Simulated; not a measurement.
# NaF (Villiaumite, Fm-3m): converging a phonon calculation, part 2 of 3

How do the frequencies of NaF (Villiaumite, Fm-3m) move with q mesh, k mesh and cutoff?

DFT PBEsol, scalar-relativistic, plane waves, PAW.

So far, highest frequency on the path or at a solved wavevector (cm⁻¹): step 3 (response at finite wavevector) 400; step 4 (q mesh 2×2×2) 400. The relaxed cell has a = 4.629 Å (conventional setting).

## (7) Comparing the runs

Times are for 4 threads of Arm Neoverse V1, shared host. Results by setting:

| no. | q mesh | k-mesh | mean frequency (cm⁻¹) | zero-point energy per atom (meV) | lowest frequency on the path (cm⁻¹) | time | memory (GiB) |
| --- | --- | --- | --- | --- | --- | --- | --- |
| 1 | 2×2×2 | 8×8×8 | 217.8 | 40.51 | 0 | 6.1 s | 0.40 |
| 2 | 3×3×3 | 9×9×9 | 218.1 | 40.57 | 0 | 20 s | 0.55 |
| 3 | 6×6×6 | 12×12×12 | 218.2 | 40.58 | 0 | 5.1 min | 1.3 |

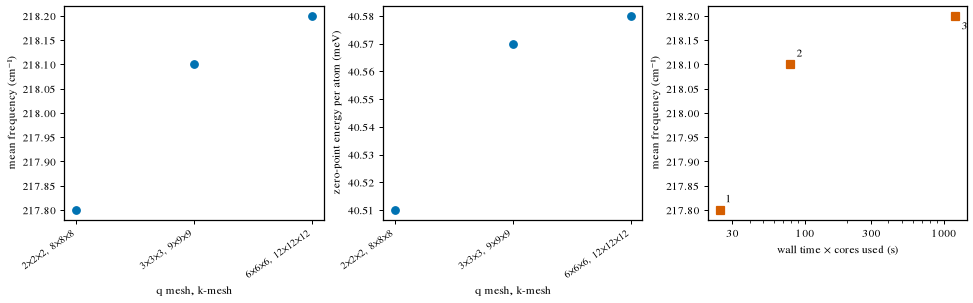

The series as plots; the last panel sets the first result against cost, with the runs numbered as in the table.

The phonon density of states has structure finer than the step of the table below, so its rows give means over 25 cm⁻¹, whole bins alone (the curve runs from 2.5 to 402 cm⁻¹). Peaks (cm⁻¹: height): 2×2×2, 8×8×8 167.5: 0.0366, 247.5: 0.0575, 257.5: 0.0529; 3×3×3, 9×9×9 172.5: 0.0370, 242.5: 0.0606, 257.5: 0.0554; 6×6×6, 12×12×12 172.5: 0.0358, 242.5: 0.0639, 257.5: 0.0564.

The runs together. The phonon density of states by wavenumber; means over each step; values in 1/cm⁻¹/cell:

| wavenumber (cm⁻¹) | 2×2×2, 8×8×8 | 3×3×3, 9×9×9 | 6×6×6, 12×12×12 |
| --- | --- | --- | --- |
| 25 | 2.9e-4 | 3.6e-4 | 3.2e-4 |
| 50 | 0.00122 | 0.00144 | 0.00131 |
| 75 | 0.00297 | 0.00329 | 0.00313 |
| 100 | 0.00605 | 0.00625 | 0.00622 |
| 125 | 0.0123 | 0.0117 | 0.0121 |
| 150 | 0.0257 | 0.0234 | 0.0238 |
| 175 | 0.0273 | 0.0283 | 0.0280 |
| 200 | 0.0281 | 0.0283 | 0.0271 |
| 225 | 0.0396 | 0.0409 | 0.0417 |
| 250 | 0.0503 | 0.0511 | 0.0519 |
| 275 | 0.0204 | 0.0183 | 0.0178 |
| 300 | 0.00945 | 0.0101 | 0.0100 |
| 325 | 0.00691 | 0.00713 | 0.00708 |
| 350 | 0.00516 | 0.00526 | 0.00525 |
| 375 | 0.00343 | 0.00345 | 0.00347 |

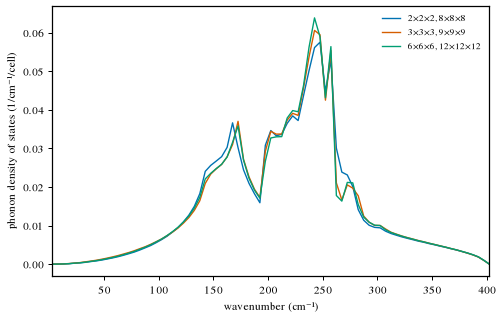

Phonon density of states against wavenumber.

The runs together, line C_V. C_V against temperature; values in J/mol-atom/K:

| temperature (K) | 2×2×2, 8×8×8 | 3×3×3, 9×9×9 | 6×6×6, 12×12×12 |
| --- | --- | --- | --- |
| 0 | 0 | 0 | 0 |
| 50 | 3.15 | 3.15 | 3.14 |
| 100 | 12.0 | 12 | 12.0 |
| 150 | 17.4 | 17.4 | 17.4 |
| 200 | 20.2 | 20.2 | 20.2 |
| 250 | 21.8 | 21.8 | 21.8 |
| 300 | 22.7 | 22.7 | 22.7 |
| 350 | 23.2 | 23.2 | 23.2 |
| 400 | 23.6 | 23.6 | 23.6 |
| 450 | 23.9 | 23.9 | 23.9 |
| 500 | 24.1 | 24.1 | 24.1 |
| 550 | 24.2 | 24.2 | 24.2 |
| 600 | 24.3 | 24.3 | 24.3 |
| 650 | 24.4 | 24.4 | 24.4 |
| 700 | 24.5 | 24.5 | 24.5 |
| 750 | 24.6 | 24.6 | 24.6 |
| 800 | 24.6 | 24.6 | 24.6 |
| 850 | 24.6 | 24.6 | 24.6 |
| 900 | 24.7 | 24.7 | 24.7 |
| 950 | 24.7 | 24.7 | 24.7 |
| 1000 | 24.7 | 24.7 | 24.7 |

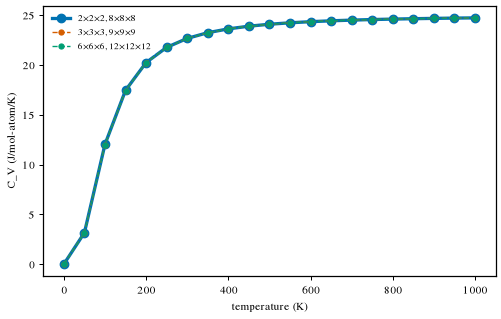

C_V against temperature.

## (8) Another k mesh, k-mesh 2×2×2, q mesh 2×2×2

The k mesh is changed to 2×2×2 on a small fixed q mesh, to find the coarsest that serves.

input.yaml reads:

```yaml
crystal:
  lattice:
    - [0.0, 2.3145907857, 2.3145907857]
    - [2.3145907857, 0.0, 2.3145907857]
    - [2.3145907857, 2.3145907857, 0.0]
  atoms:
    - { symbol: Na, position: [0.0, 0.0, 0.0] }
    - { symbol: F, position: [0.5, 0.5, 0.5] }
kpoints:
  mp_grid: { grid: [2, 2, 2] }
hamiltonian:
  xc: pbesol
scf:
  occupations: { method: fixed }
output:
  eigenvalues: true
phonons:
  method: dfpt
  dielectric: true
  rigid_motions: translations
  qmesh: [2, 2, 2]
  temperatures: { t_max: 1000, t_step: 50 }
  qpath:
    path:
      - [[0.0, 0.0, 0.0], [0.5, 0.0, 0.5], [0.625, 0.25, 0.625]]
      - [[0.375, 0.375, 0.75], [0.0, 0.0, 0.0], [0.5, 0.5, 0.5], [0.5, 0.25, 0.75], [0.5, 0.0, 0.5]]
    npoints: 10
```

Started as:

```
> dft run input.yaml --threads 4 --pin off --max-ram 7168MiB --backend cpu --events-out ev --progress --plain --runs-dir out
```

Numbers of over 12 decimals in the logs are rounded to 6 here.

The log of the run:

```text
[...]
Crystal: 2 atoms, lattice volume = 24.800 Å³
Basis set: ecut = 420 eV, 531 PW (Γ), exchange–correlation on 48×48×48 points (8 copies of the dense FFT grid, shifted against one another)
Bands: 12, of which v1, the nominal top of the filled ones, is band 8 counted from 1 (7 counted from 0)
Symmetry: 48 space group operations
k-points: 4 of 8 (irreducible under 8 space group operations)
[...]
SCF iter   1: F=—  HF=-2278.791608 eV  |F-HF|=—  |Δ(HF+E_count)|=         —  Δρ=6.14e-3  dr2=3.71e-3  ethr=1.77e-3  ⟨swp⟩=4.8  Hψ=239  notcnv=0  defer=4
[...]
SCF iter   7: F=-2278.789920 eV  HF=-2278.789920 eV  |F-HF|=3.27e-11  |Δ(HF+E_count)|=   8.76e-9  Δρ=5.70e-7  dr2=3.59e-11  ethr=1.00e-12  ⟨swp⟩=5.2  Hψ=287  notcnv=0
SCF 1 converged in 7 iterations: F = -2278.789920 eV  dr2 = 3.59e-11
[...]
DFPT response loops at Γ: preconditioner auto → none (the input reference at scf.mixing.eps_inf says where Resta's filter doesn't serve); β = 0.50; Broyden in place of MSR1
── the response to a field inside a basis, on 4×4×4 k-points: an SCF that follows is theirs, and a resumed run solves both again ──
Bands: 9, of which v1, the nominal top of the filled ones, is band 8 counted from 1 (7 counted from 0)
k-points: 10 of 64 (irreducible under 12 space group operations)
[...]
Eigensolver: Dense (10 Hₖ)
SCF iter   1: F=—  HF=-2278.929092 eV  |F-HF|=—  |Δ(HF+E_count)|=         —  Δρ=6.63e-3  dr2=1.01e-2  ethr=1.00e-1
[...]
SCF iter   5: F=-2278.926619 eV  HF=-2278.926619 eV  |F-HF|=1.90e-8  |Δ(HF+E_count)|=   7.98e-7  Δρ=9.67e-6  dr2=1.14e-8  ethr=2.17e-9
SCF 1 converged in 5 iterations: F = -2278.926619 eV  dr2 = 1.14e-8
[...]
WARN: field response: ε∞ stands inside a basis, on 4×4×4 points; the force constants stand on the 2×2×2 k-mesh, whose period is 11.06 times the interband length at k = (0.0000, 0.0000, 0.0000), direct gap 6.102 eV, under 14: take them and everything formed from them as unconverged, and compare with a denser kpoints.mp_grid
[...]
SCF converged after 7 iterations
Free energy (F): -2278.789920 eV
[...]
Internal energy: -2278.789920 eV  (E = F + TS)
E sigma→0 (E₀):  -2278.789920 eV
Fermi energy:    1.113091 eV
[...]
--- Band table (eV) ---
  k-point 0: bands = [... 4 lower, -17.8539, 1.1131, 1.1131, 1.1131, 7.2154, 19.8493, 19.8493, 19.8493]
  k-point 1: bands = [... 4 lower, -16.9840, -0.5311, 0.8516, 0.8516, 11.6548, 13.4204, 21.0172, 21.0172]
  k-point 2: bands = [... 4 lower, -17.6783, -0.2123, 0.6945, 0.6945, 14.0662, 14.1253, 14.5648, 20.7081]
  k-point 3: bands = [... 4 lower, -17.6783, -0.2123, 0.6945, 0.6945, 14.0662, 14.1253, 14.5648, 20.7081]
--- Phonons (Γ-DFPT): 2 representative perturbations + reference, on 4 of 8 k-points (Σ response iterations 7) ---
  k mesh reduced under 8 symmetry operations, with k and −k counted as one. Each operation leaves every solved perturbation unchanged. A smaller set is not considered because the run solves the response to a homogeneous field
  ASR residual: 3.832e-4 → 0.000e0 eV/Å²; symmetrization residual: 8.354e-7 eV/Å²
  ASR residual per site (eV/Å²): 1.84e-4 3.83e-4
  Γ frequencies (cm⁻¹): 0.00 0.00 0.00 232.81 232.81 232.81
  ε∞ (high-frequency dielectric tensor):
        1.895310     0.000000    -0.000000
        0.000000     1.895310     0.000000
       -0.000000     0.000000     1.895310
  ε⁰ (static dielectric tensor: ions relaxed, cell fixed):
        5.500249    -0.000000     0.000000
       -0.000000     5.500249     0.000000
        0.000000     0.000000     5.500249
  ε⁰ − ε∞ (ionic part):
        3.604939    -0.000000     0.000000
       -0.000000     3.604939     0.000000
        0.000000     0.000000     3.604939
  softest optical mode at Γ: 232.81 cm⁻¹; the repairs (sum rule, projections) moved no ω² at Γ by more than (2.36 cm⁻¹)²
  Born effective charges Z* (e; rows j = field, columns β = displacement):
    site 0:
         1.01212   -0.00000    0.00000
        -0.00000    1.01212    0.00000
         0.00000    0.00000    1.01212
    site 1:
        -1.01212    0.00000   -0.00000
         0.00000   -1.01212   -0.00000
        -0.00000   -0.00000   -1.01212
  Z* charge neutrality: 9.536e-5 e pre-enforcement
  solved inside a basis spanned on kpoints, on 4×4×4 k-points, its susceptibility summed on 8×8×8: ε∞ is read to err by 2.7e-3, Z* by 4.5e-2 e (field_mesh: kpoints solves on kpoints); Z* is corrected for what the basis lacks
  optical modes at Γ without the LO–TO term, one row a degenerate level:
      ω (cm⁻¹)  modes    IR ((D/Å)²/amu)
        232.81      3             6.8159
  optical modes at Γ + LO–TO along q̂ = [1.0000, 0.0000, 0.0000]:
      ω (cm⁻¹)  modes    IR ((D/Å)²/amu)
        232.81      2             4.5439
        396.60      1             2.2720
  optical modes at Γ + LO–TO along q̂ = [0.0000, 1.0000, 0.0000]:
      ω (cm⁻¹)  modes    IR ((D/Å)²/amu)
        232.81      2             4.5439
        396.60      1             2.2720
  optical modes at Γ + LO–TO along q̂ = [0.0000, 0.0000, 1.0000]:
      ω (cm⁻¹)  modes    IR ((D/Å)²/amu)
        232.81      2             4.5439
        396.60      1             2.2720
--- Phonons (arbitrary-q DFPT): 3 irreducible q on the 2×2×2 mesh ---
[...]
interpolated dispersion: 63 rows × 6 modes
[...]
```

It took 5.1 s on 4 threads of Arm Neoverse V1, shared host; peak memory 0.35 GiB; 16 s of CPU time.

The run finished; it serves as a test, and its numbers are not taken as the result.

## (9) Another k mesh, k-mesh 4×4×4, q mesh 2×2×2

The k mesh is changed to 4×4×4 on a small fixed q mesh, to find the coarsest that serves.

Changes to input.yaml since step 8:

```diff
@@ -9,3 +9,3 @@
 kpoints:
-  mp_grid: { grid: [2, 2, 2] }
+  mp_grid: { grid: [4, 4, 4] }
 hamiltonian:
```

The log of the run:

```text
[...]
Crystal: 2 atoms, lattice volume = 24.800 Å³
Basis set: ecut = 420 eV, 531 PW (Γ), exchange–correlation on 48×48×48 points (8 copies of the dense FFT grid, shifted against one another)
Bands: 12, of which v1, the nominal top of the filled ones, is band 8 counted from 1 (7 counted from 0)
Symmetry: 48 space group operations
k-points: 13 of 64 (irreducible under 8 space group operations, time reversal used)
[...]
SCF iter   1: F=—  HF=-2278.929024 eV  |F-HF|=—  |Δ(HF+E_count)|=         —  Δρ=1.15e-2  dr2=2.00e-2  ethr=1.77e-3  ⟨swp⟩=4.8  Hψ=761  notcnv=0  defer=22
[...]
SCF iter   8: F=-2278.921740 eV  HF=-2278.921740 eV  |F-HF|=0.00e0  |Δ(HF+E_count)|=  7.09e-11  Δρ=4.82e-8  dr2=3.40e-13  ethr=1.00e-12  ⟨swp⟩=7.0  Hψ=857  notcnv=0
SCF 1 converged in 8 iterations: F = -2278.921740 eV  dr2 = 3.40e-13
[...]
Bands: 9, of which v1, the nominal top of the filled ones, is band 8 counted from 1 (7 counted from 0)
k-points: 10 of 64 (irreducible under 12 space group operations)
[...]
Eigensolver: Dense (10 Hₖ)
SCF iter   1: F=—  HF=-2278.925026 eV  |F-HF|=—  |Δ(HF+E_count)|=         —  Δρ=7.37e-4  dr2=1.91e-5  ethr=1.00e-1
[...]
SCF iter   4: F=-2278.925036 eV  HF=-2278.925036 eV  |F-HF|=9.40e-9  |Δ(HF+E_count)|=   4.64e-7  Δρ=9.75e-6  dr2=6.53e-9  ethr=7.94e-9
SCF 1 converged in 4 iterations: F = -2278.925036 eV  dr2 = 6.53e-9
[...]
SCF converged after 8 iterations
Free energy (F): -2278.921740 eV
[...]
Internal energy: -2278.921740 eV  (E = F + TS)
E sigma→0 (E₀):  -2278.921740 eV
Fermi energy:    0.950807 eV
[...]
--- Band table (eV; the first three rows and the last of 13) ---
  k-point 0: bands = [... 4 lower, -17.8127, 0.9508, 0.9508, 0.9508, 7.1484, 19.8046, 19.8046, 19.8046]
  k-point 1: bands = [... 4 lower, -17.3292, 0.0370, 0.8206, 0.8206, 9.0187, 15.9434, 20.5817, 20.5817]
  k-point 2: bands = [... 4 lower, -17.0578, -0.6660, 0.6930, 0.6930, 11.5899, 13.3197, 20.9830, 20.9830]
  k-point 12: bands = [... 4 lower, -17.3671, 0.0601, 0.0601, 0.3703, 14.0102, 14.0102, 16.1368, 17.7654]
[...]
ASR residual: 7.464e-6 → 0.000e0 eV/Å²; symmetrization residual: 2.723e-6 eV/Å²
  ASR residual per site (eV/Å²): 2.11e-8 7.46e-6
  Γ frequencies (cm⁻¹): 0.00 0.00 0.00 239.30 239.30 239.30
  ε∞ (high-frequency dielectric tensor):
        1.895342    -0.000000     0.000000
       -0.000000     1.895342    -0.000000
        0.000000    -0.000000     1.895342
  ε⁰ (static dielectric tensor: ions relaxed, cell fixed):
        5.301994     0.000000     0.000000
        0.000000     5.301994     0.000000
        0.000000     0.000000     5.301994
  ε⁰ − ε∞ (ionic part):
        3.406653     0.000000     0.000000
        0.000000     3.406653     0.000000
        0.000000     0.000000     3.406653
[...]
Born effective charges Z* (e; rows j = field, columns β = displacement):
    site 0:
         1.01131    0.00000    0.00000
        -0.00000    1.01131   -0.00000
        -0.00000   -0.00000    1.01131
    site 1:
        -1.01131   -0.00000   -0.00000
         0.00000   -1.01131    0.00000
         0.00000    0.00000   -1.01131
  Z* charge neutrality: 1.349e-3 e pre-enforcement
[...]
optical modes at Γ without the LO–TO term, one row a degenerate level:
      ω (cm⁻¹)  modes    IR ((D/Å)²/amu)
        239.30      3             6.8050
  optical modes at Γ + LO–TO along q̂ = [1.0000, 0.0000, 0.0000]:
      ω (cm⁻¹)  modes    IR ((D/Å)²/amu)
        239.30      2             4.5366
        400.24      1             2.2683
  optical modes at Γ + LO–TO along q̂ = [0.0000, 1.0000, 0.0000]:
      ω (cm⁻¹)  modes    IR ((D/Å)²/amu)
        239.30      2             4.5366
        400.24      1             2.2683
  optical modes at Γ + LO–TO along q̂ = [0.0000, 0.0000, 1.0000]:
      ω (cm⁻¹)  modes    IR ((D/Å)²/amu)
        239.30      2             4.5366
        400.24      1             2.2683
--- Phonons (arbitrary-q DFPT): 3 irreducible q on the 2×2×2 mesh ---
[...]
interpolated dispersion: 63 rows × 6 modes
[...]
```

It took 4.9 s on 4 threads; peak memory 0.34 GiB.

The run finished; it serves as a test, and its numbers are not taken as the result.

## (10) Another k mesh, k-mesh 6×6×6, q mesh 2×2×2

The k mesh is changed to 6×6×6 on a small fixed q mesh, to find the coarsest that serves.

Changes to input.yaml since step 9:

```diff
@@ -9,3 +9,3 @@
 kpoints:
-  mp_grid: { grid: [4, 4, 4] }
+  mp_grid: { grid: [6, 6, 6] }
 hamiltonian:
```

The log of the run:

```text
[...]
Crystal: 2 atoms, lattice volume = 24.800 Å³
Basis set: ecut = 420 eV, 531 PW (Γ), exchange–correlation on 48×48×48 points (8 copies of the dense FFT grid, shifted against one another)
Bands: 12, of which v1, the nominal top of the filled ones, is band 8 counted from 1 (7 counted from 0)
Symmetry: 48 space group operations
k-points: 30 of 216 (irreducible under 8 space group operations, time reversal used)
[...]
optical modes at Γ + LO–TO along q̂ = [0.0000, 1.0000, 0.0000]:
      ω (cm⁻¹)  modes    IR ((D/Å)²/amu)
        239.34      2             4.5435
        400.49      1             2.2717
  optical modes at Γ + LO–TO along q̂ = [0.0000, 0.0000, 1.0000]:
      ω (cm⁻¹)  modes    IR ((D/Å)²/amu)
        239.34      2             4.5435
        400.49      1             2.2717
--- Phonons (arbitrary-q DFPT): 3 irreducible q on the 2×2×2 mesh ---
[...]
interpolated dispersion: 63 rows × 6 modes
[...]
[key lines of the parts left out:]
SCF converged after 8 iterations
Free energy (F): -2278.922286 eV
Fermi energy:    0.949709 eV
```

Wall time 4.2 s (4 threads); peak memory 0.38 GiB.

The highest optical mode at the zone centre (no LO-TO term) is 239.3 cm⁻¹, +0.0 cm⁻¹ against the base run.

## (11) Another k mesh, q mesh 2×2×2

The k mesh is changed to 8×8×8 on a small fixed q mesh, to find the coarsest that serves.

Changes to input.yaml since step 10:

```diff
@@ -9,3 +9,3 @@
 kpoints:
-  mp_grid: { grid: [6, 6, 6] }
+  mp_grid: { grid: [8, 8, 8] }
 hamiltonian:
```

The log of the run:

```text
[...]
Crystal: 2 atoms, lattice volume = 24.800 Å³
Basis set: ecut = 420 eV, 531 PW (Γ), exchange–correlation on 48×48×48 points (8 copies of the dense FFT grid, shifted against one another)
Bands: 12, of which v1, the nominal top of the filled ones, is band 8 counted from 1 (7 counted from 0)
Symmetry: 48 space group operations
k-points: 59 of 512 (irreducible under 8 space group operations, time reversal used)
[...]
optical modes at Γ + LO–TO along q̂ = [0.0000, 1.0000, 0.0000]:
      ω (cm⁻¹)  modes    IR ((D/Å)²/amu)
        239.34      2             4.5435
        400.47      1             2.2717
  optical modes at Γ + LO–TO along q̂ = [0.0000, 0.0000, 1.0000]:
      ω (cm⁻¹)  modes    IR ((D/Å)²/amu)
        239.34      2             4.5435
        400.47      1             2.2717
--- Phonons (arbitrary-q DFPT): 3 irreducible q on the 2×2×2 mesh ---
[...]
interpolated dispersion: 63 rows × 6 modes
[...]
[key lines of the parts left out:]
SCF converged after 8 iterations
Free energy (F): -2278.922428 eV
Fermi energy:    0.949745 eV
```

Run time: 7.1 s. Hardware: 4 threads; peak memory 0.41 GiB; 26 s of CPU time.

Frequencies (cm⁻¹) solved at each irreducible wavevector; negative means imaginary. Frequencies by wavevector, by row:

| q in reciprocal lattice units | star | mode 1 | mode 2 | mode 3 | mode 4 | mode 5 | mode 6 |
| --- | --- | --- | --- | --- | --- | --- | --- |
| 0 0 0 | 1 | 0 | 0 | 0 | 239.3 | 239.3 | 239.3 |
| 0 0 -0.5 | 4 | 173 | 173 | 194.6 | 194.6 | 295.8 | 301.6 |
| 0 -0.5 -0.5 | 3 | 141.2 | 141.2 | 252 | 253.6 | 253.6 | 280.7 |

The highest optical mode at the zone centre (no LO-TO term) is 239.3 cm⁻¹, +0.0 cm⁻¹ against the base run.

## (12) Another k mesh, k-mesh 12×12×12, q mesh 2×2×2

The k mesh is changed to 12×12×12 on a small fixed q mesh, to find the coarsest that serves.

Changes to input.yaml since step 11:

```diff
@@ -9,3 +9,3 @@
 kpoints:
-  mp_grid: { grid: [8, 8, 8] }
+  mp_grid: { grid: [12, 12, 12] }
 hamiltonian:
```

The log of the run:

```text
[...]
Crystal: 2 atoms, lattice volume = 24.800 Å³
Basis set: ecut = 420 eV, 531 PW (Γ), exchange–correlation on 48×48×48 points (8 copies of the dense FFT grid, shifted against one another)
Bands: 12, of which v1, the nominal top of the filled ones, is band 8 counted from 1 (7 counted from 0)
Symmetry: 48 space group operations
k-points: 163 of 1728 (irreducible under 8 space group operations, time reversal used)
[...]
optical modes at Γ + LO–TO along q̂ = [0.0000, 1.0000, 0.0000]:
      ω (cm⁻¹)  modes    IR ((D/Å)²/amu)
        239.34      2             4.5435
        400.47      1             2.2717
  optical modes at Γ + LO–TO along q̂ = [0.0000, 0.0000, 1.0000]:
      ω (cm⁻¹)  modes    IR ((D/Å)²/amu)
        239.34      2             4.5435
        400.47      1             2.2717
--- Phonons (arbitrary-q DFPT): 3 irreducible q on the 2×2×2 mesh ---
[...]
interpolated dispersion: 63 rows × 6 modes
[...]
[key lines of the parts left out:]
SCF converged after 8 iterations
Free energy (F): -2278.922385 eV
Fermi energy:    0.949728 eV
```

Run time: 18 s. Hardware: 4 threads; peak memory 0.59 GiB; 69 s of CPU time.

Frequencies (cm⁻¹) solved at each irreducible wavevector; negative means imaginary. Frequencies by wavevector, by row:

| q in reciprocal lattice units | star | mode 1 | mode 2 | mode 3 | mode 4 | mode 5 | mode 6 |
| --- | --- | --- | --- | --- | --- | --- | --- |
| 0 0 0 | 1 | 0 | 0 | 0 | 239.3 | 239.3 | 239.3 |
| 0 0 -0.5 | 4 | 173 | 173 | 194.6 | 194.6 | 295.8 | 301.6 |
| 0 -0.5 -0.5 | 3 | 141.2 | 141.2 | 252 | 253.6 | 253.6 | 280.7 |

The highest optical mode at the zone centre (no LO-TO term) is 239.3 cm⁻¹, +0.0 cm⁻¹ against the base run.

(Continued in part 3 of 3.)

[Logs are printed without paths, hosts, clocks, repeated set-up lines and the standing remarks that a program may print on its own settings, such as how far it seeks lower states.]

[Hosts, paths, dates, database ids (printed as entryN), source tags and the programs' standing remarks are cut or masked in the printed files.]
